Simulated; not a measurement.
# Rb2MnF5: checking a spin model with pencil and paper

The couplings of Rb2MnF5 come from one DFT run. What ordering temperature do they give in mean field, and can the program's values be reproduced by hand?

Calculated with an electronic-structure code; LDA; plane-wave spin-polarised DFT, collinear, default PAW files, exchange couplings from one run's states.

In doubt: couplings from runs with rigid moments are approximate, which bears on exchange couplings and what follows from them.

### Step 1. Starting point

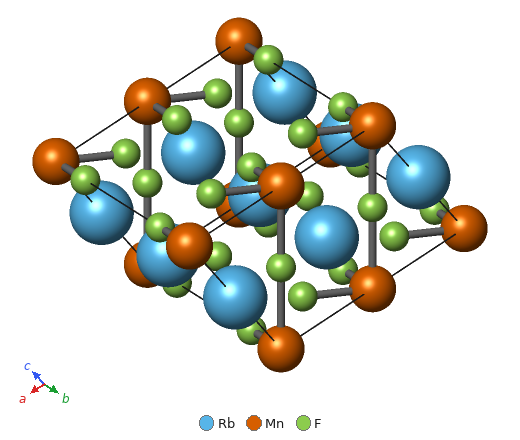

Start, viewed slightly off an axis; rubidium blue, manganese orange, fluorine green. Some periodic images of atoms are drawn too.

Coordinates:

```cif
data_structure
_symmetry_space_group_name_H-M 'P 1'
_symmetry_Int_Tables_number 1
_cell_length_a 11.9709
_cell_length_b 8.4647
_cell_length_c 7.2913
_cell_angle_alpha 54.516
_cell_angle_beta 34.824
_cell_angle_gamma 45.000
_cell_volume 298.34
loop_
_atom_site_label
_atom_site_type_symbol
_atom_site_fract_x
_atom_site_fract_y
_atom_site_fract_z
_atom_site_occupancy
Rb1 Rb 0.50000 0.50000 0.50000 1
Rb2 Rb 0.00000 0.50000 0.50000 1
Rb3 Rb 0.00000 0.00000 0.50000 1
Rb4 Rb 0.50000 0.00000 0.50000 1
Mn5 Mn 0.00000 0.00000 0.00000 1
Mn6 Mn 0.50000 0.00000 0.00000 1
F7 F 0.75000 0.00000 0.50000 1
F8 F 0.25000 0.00000 0.50000 1
F9 F 0.00000 0.77948 0.00000 1
F10 F 0.50000 0.77948 0.00000 1
F11 F 0.72052 0.77948 0.00000 1
F12 F 0.22052 0.77948 0.00000 1
F13 F 0.00000 0.22052 0.00000 1
F14 F 0.50000 0.22052 0.00000 1
F15 F 0.27948 0.22052 0.00000 1
F16 F 0.77948 0.22052 0.00000 1
```

### Step 2. What the run gave

Contents of input.yaml:

```yaml
crystal:
  lattice:
    - [11.97092872, 0.0, 0.0]
    - [5.98546436, 5.98546436, 0.0]
    - [5.98546436, 0.0, 4.16371982]
  atoms:
    - { symbol: Rb, position: [0.5, 0.5, 0.5] }
    - { symbol: Rb, position: [0.0, 0.5, 0.5] }
    - { symbol: Rb, position: [0.0, 0.0, 0.5] }
    - { symbol: Rb, position: [0.5, 0.0, 0.5] }
    - { symbol: Mn, position: [0.0, 0.0, 0.0], spin: 3.1 }
    - { symbol: Mn, position: [0.5, 0.0, 0.0], spin: -3.1 }
    - { symbol: F, position: [0.75, 0.0, 0.5] }
    - { symbol: F, position: [0.25, 0.0, 0.5] }
    - { symbol: F, position: [0.0, 0.77948169, 0.0] }
    - { symbol: F, position: [0.5, 0.77948169, 0.0] }
    - { symbol: F, position: [0.72051831, 0.77948169, 0.0] }
    - { symbol: F, position: [0.22051831, 0.77948169, 0.0] }
    - { symbol: F, position: [0.0, 0.22051831, 0.0] }
    - { symbol: F, position: [0.5, 0.22051831, 0.0] }
    - { symbol: F, position: [0.27948169, 0.22051831, 0.0] }
    - { symbol: F, position: [0.77948169, 0.22051831, 0.0] }
magnetization:
  spin_polarized: true
kpoints:
  mp_grid: { grid: [5, 5, 10] }
  band_path:
    path:
      - [0.0, 0.0, 0.0]
      - [0.0, 0.5, 0.0]
      - [1.0, 1.0, 0.5]
      - [0.0, 0.0, 0.0]
      - [0.0, 0.0, 0.4919565044]
      - [1.0, 1.0, 0.5080434956]
      - [1.0, 1.0, 0.5]
    npoints: 11
hamiltonian:
  xc: lda
scf:
  occupations: { method: fermi_dirac, width: 0.02 }
  lower_state_search: "off"
output:
  write_bands: true
  eigenstates:
    nscf_kmesh: { grid: [6, 6, 12] }
    top_band: c136
    exchange_couplings: { magnetic: [{ species: Mn }], moments: rigid }
checkpoint:
  read: ground.run
```

On the command line:

```sh
> dft run input.yaml --threads 4 --pin off --max-ram 8192MiB --backend cpu --events-out ev --progress --plain --runs-dir out
```

Numbers of over 12 decimals in the logs are rounded to 6 here.

What it wrote:

```text
[...]
k-point 0 ↑: bands = [... 64 lower, 2.4902, 2.5572, 2.5572, 3.7515, 4.9593, 5.5537, 5.7066, 5.7066, ... 16 higher]
  k-point 1 ↑: bands = [... 64 lower, 2.4974, 2.5602, 2.5602, 3.8656, 4.9604, 5.5566, 5.7039, 5.7039, ... 16 higher]
  k-point 2 ↑: bands = [... 64 lower, 2.5163, 2.5689, 2.5689, 4.0515, 4.9631, 5.5640, 5.7013, 5.7013, ... 16 higher]
  k-point 35 ↓: bands = [... 64 lower, 2.5424, 2.5838, 2.5848, 3.7691, 4.9909, 5.5704, 5.7162, 5.7197, ... 16 higher]
[key lines of the parts left out:]
SCF converged after 3 iterations
Magnetization: -0.0000 μB (68.0000 up, 68.0000 down)
Free energy (F): -28317.599985 eV
Fermi energy:    4.514483 eV
```

The job ended after 4.4 min (4 threads of Intel Xeon Platinum 8488C (Sapphire Rapids), shared host; peak memory 4.6 GiB).

This run about the antiferromagnetic state, at rigid moments, gave the couplings below. The convention is E = −Σ J_ij e_i·e_j over ordered pairs of unit vectors, so every pair counts twice and J > 0 favours parallel moments. The Mn atoms that carry the moments see the same couplings, so one of them stands for all; s is +1 for neighbours whose moment is parallel in this state and −1 for opposed ones.

| distance (Å) | neighbours z | s | J (meV) |
| --- | --- | --- | --- |
| 4.16 | 2 | -1 | -20.3 |
| 5.99 | 4 | -1 | -0.0531 |
| 7.29 | 8 | +1 | 0.00062 |
| 8.33 | 2 | +1 | 1.02 |

Shells beyond 8.33 Å are left out: from this cut on the running sum stays, over the next shells, within 2.5 % of the sum out to 11.9 Å, so closeness to the program's value is partly built in; the exercise shows the formula.

### Step 3. The molecular field

Replace the neighbours of one spin by their thermal mean, ⟨e_j⟩ = s_j m ẑ. Since each pair enters the energy twice, the spin feels E = −h e_z with h = 2 J₀ m and J₀ = Σ z s J. A classical unit vector in this field has m = L(h/k_BT), and the Langevin function starts as L(x) ≈ x/3. A solution with m ≠ 0 first appears where 2 J₀/(3 k_BT) = 1.

| distance (Å) | z × s × J | term (meV) | running J₀ (meV) | 2 J₀/3k_B (K) |
| --- | --- | --- | --- | --- |
| 4.16 | 2 × (-1) × (-20.3) | 40.6 | 40.6 | 314 |
| 5.99 | 4 × (-1) × (-0.0531) | 0.212 | 40.8 | 316 |
| 7.29 | 8 × (+1) × (0.00062) | 0.00496 | 40.8 | 316 |
| 8.33 | 2 × (+1) × (1.02) | 2.04 | 42.9 | 332 |

With k_B = 0.08617 meV/K: T = 2 × 42.86 / (3 × 0.08617) = 332 K. The program, summing all shells, gives 333 K.

### Step 4. A check against total energies

The energy of a collinear order is −Σ z s J a spin, with the signs s of that order. Summed by program over every pair out to 11.9 Å, against the free energies of self-consistent runs at a smearing of 0.02 eV (meV a magnetic atom, above «antiferro q=(1/2,1/2,1/2) +−»; q in fractions of the reciprocal vectors of the smallest cell):

| typed order | from the couplings | self-consistent | largest moment (μB) |
| --- | --- | --- | --- |
| antiferro q=(0,1/2,1/2) +− | 0.228 | 0.208 | 3.10 |
| antiferro q=(0,0,1/2) +− | 0.441 | 0.417 | 3.10 |
| ferro + | 81.7 | 92.4 | 3.15 |
| antiferro q=(0,1/2,0) +− | 81.5 | 93.7 | 3.15 |

### Step 5. Results

| Quantity | Value |
| --- | --- |
| J₀ from the table | 42.9 meV |
| mean-field temperature by hand | 332 K |
| mean-field temperature of the program | 333 K |

The table gives J₀ = 42.9 meV and a mean-field temperature of 332 K, 0.35 % from the program's value. Summed by distance, the neighbours at 4.16 Å support the order most, with 40.6 meV. The couplings miss the energies of the other orders by up to 13 %; leaving out the last 1 Å of pairs moves the sums by under 0.01 meV. Mean field leaves out fluctuations and overshoots; the program gave no Tyablikov temperature for this state.

Caveats: In sibling runs with other settings (doping; 5 of 5 at rigid moments) this order is in none of them the lowest by its couplings. This exercise is set only for crystals whose listed pairs give the program's mean-field value within 4 %, so that agreement is no test of the method. Temperatures are for classical spins of fixed length. Couplings at rigid moments can miss size and sign. The cell is a computed entry of a database, at its computed volume; whether it is the phase that this substance takes at low temperature was not checked, so the results belong to this structure alone. Left out of this account: 3 Monte Carlo runs that failed a check (kept pairs that miss the full mean field or do not join the spins in all directions, a cold end out of equilibrium, or a doubtful anisotropy). The program's own search for lower states was off in the run that this rests on.

[Logs and program files are shortened in this print: banners, set-up blocks, solver, clock and traceback lines can be left out without a mark of their own.]

[Logs are printed without paths, hosts, clocks, repeated set-up lines and the standing remarks that a program may print on its own settings, such as how far it seeks lower states.]

[Hosts, paths, dates, database ids (printed as entryN), source tags and the programs' standing remarks are cut or masked in the printed files.]

[Where a cell is said to come from a database of computed structures, the database is the Materials Project.]
